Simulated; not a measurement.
# Run report: C7H19NV, single-point calculation

C7H19NV (V(NEt2)Me3), multiplicity 2, computed with UHF-MP2, frozen core/def2-SVP.

The geometry comes from this level: PBE-D4/def2-SVP.

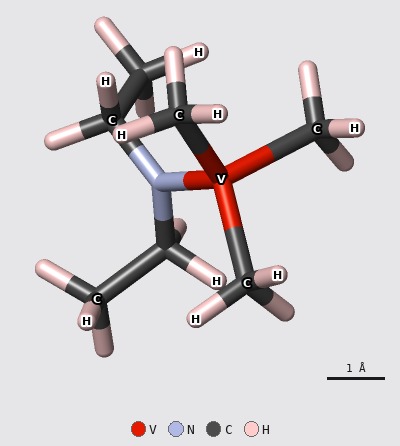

Figure 1. The structure as given in the input (stick view, seen at a tilt). Sticks mark near contacts. Bond lengths as drawn: C–C 1.53 Å, C–H 1.11 to 1.12 Å, C–N 1.46 Å, C–V 2.03 to 2.04 Å and N–V 1.82 Å.

**The input**
```yaml
crystal:
  periodic: [false, false, false]
  atoms:
    - {symbol: V, position_ang: [0.066030, -0.091235, -1.243078]}
    - {symbol: N, position_ang: [0.080621, -0.044629, 0.579873]}
    - {symbol: C, position_ang: [1.036523, 0.752779, 1.341924]}
    - {symbol: C, position_ang: [0.444855, 2.029636, 1.950496]}
    - {symbol: C, position_ang: [-0.984622, -0.712028, 1.322416]}
    - {symbol: C, position_ang: [-0.517648, -1.959834, 2.083261]}
    - {symbol: H, position_ang: [1.872100, 1.020413, 0.660793]}
    - {symbol: H, position_ang: [1.497272, 0.128746, 2.144728]}
    - {symbol: H, position_ang: [0.004186, 2.671147, 1.160937]}
    - {symbol: H, position_ang: [-0.349752, 1.809319, 2.691887]}
    - {symbol: H, position_ang: [1.232139, 2.610345, 2.472544]}
    - {symbol: H, position_ang: [-1.471866, 0.003601, 2.027027]}
    - {symbol: H, position_ang: [-1.775334, -1.002464, 0.596136]}
    - {symbol: H, position_ang: [-0.076729, -2.698658, 1.382830]}
    - {symbol: H, position_ang: [0.249575, -1.713758, 2.846649]}
    - {symbol: H, position_ang: [-1.368955, -2.439433, 2.609275]}
    - {symbol: C, position_ang: [1.898430, 0.140693, -2.090463]}
    - {symbol: H, position_ang: [1.825235, 0.117419, -3.200978]}
    - {symbol: H, position_ang: [2.622321, -0.634734, -1.753843]}
    - {symbol: H, position_ang: [2.276482, 1.143667, -1.787203]}
    - {symbol: C, position_ang: [-1.090516, 1.510164, -1.715815]}
    - {symbol: H, position_ang: [-1.140302, 1.480917, -2.830285]}
    - {symbol: H, position_ang: [-0.643034, 2.480400, -1.406838]}
    - {symbol: H, position_ang: [-2.124146, 1.445278, -1.310666]}
    - {symbol: C, position_ang: [-0.760329, -1.783652, -2.014323]}
    - {symbol: H, position_ang: [-0.622563, -1.783063, -3.118941]}
    - {symbol: H, position_ang: [-1.853349, -1.763735, -1.803624]}
    - {symbol: H, position_ang: [-0.326604, -2.717301, -1.594718]}
basis:
  gaussian: {orbitals: def2-SVP, initial_orbitals: start.molden}
magnetization: {spin_polarized: true, initial_magnetization: 1}
correlation: {method: mp2}
scf: {omitted_lower_state_checks: [starts]}
output: {orbitals: {seedname: orbitals}}
```

Launch command:
```bash
dft run in.yaml --threads 6 --pin off --events-out ev --progress --plain --max-ram 7833MiB
```

**The program's output**
```
Functional definition: HF
  name "HF"
  cite "Fock, Z. Phys. 61, 126 (1930) doi:10.1007/BF01340294"
  parent pbe
  exchange = exact_x
  correlation = 0
these checks for a lower state are left out or cut short: starts
2515 factors; integrals over basis functions are off by at most 1.5e-3 eV
mean field evaluation 1: about -34637.8484 eV, gradient 2.0e1 eV
mean field evaluation 2: about -34639.7261 eV, gradient 1.8e0 eV
mean field evaluation 4: about -34639.8324 eV, gradient 9.5e-3 eV
mean field evaluation 8: about -34640.1599 eV, gradient 2.7e-5 eV
mean field -34640.15991383 eV, -1273.0023968896 hartree, gradient 8.4e-6 eV, S^2 1.001279; 0 other end points of the search recorded, 0 dependent functions left out
13 core orbitals not correlated: weight in the atoms' cores, before any rotation towards them, 1.000 or more for the frozen orbitals, at most 0.000 for the correlated occupied ones
reference -34640.15991383 eV, -1273.0023968896 hartree; 33, 32 occupied and 192, 193 virtual orbitals, 2515 factors
second order -42.08193509 eV of doubles, -0.00000000 eV of singles
Total energy: -34682.24184892 eV, -1274.5488794799 hartree
Checks for a lower state left out: starts
```

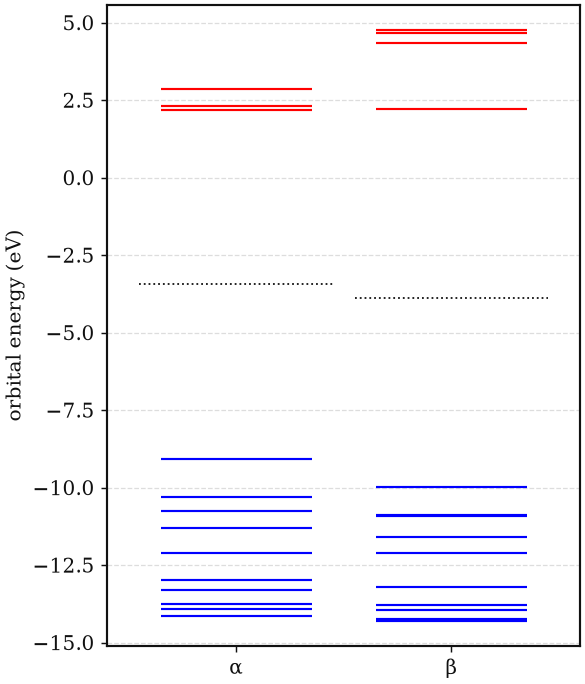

Figure 2. Orbital energies near the frontier for α and β spins; the dotted line parts filled from empty levels, and levels within 0.02 eV of each other stand side by side. α: highest filled −9.09 eV, lowest empty 2.20 eV, 11.29 eV apart; β: highest filled −9.98 eV, lowest empty 2.20 eV, 12.18 eV apart.

**Results in brief**

| quantity | value |
| --- | --- |
| outcome | converged |
| total energy | −34682.2418 eV |
| mean-field energy | −34640.1599 eV |
| ⟨S²⟩ | 1.001 |
| SCF solution under orbital rotations | stable |
| HOMO (either spin) | −9.09 eV |
| LUMO (either spin) | 2.20 eV |
| hardware | 6 threads of Intel Xeon @ 2.50GHz, 180 GiB of memory available, shared host |
| wall time | 27 s (CPU time 2.4 min) |
| peak memory | 1.2 GiB |

**Remarks**

⟨S²⟩ is 1.00 against 0.75 for a pure state: the solution is spin-contaminated.
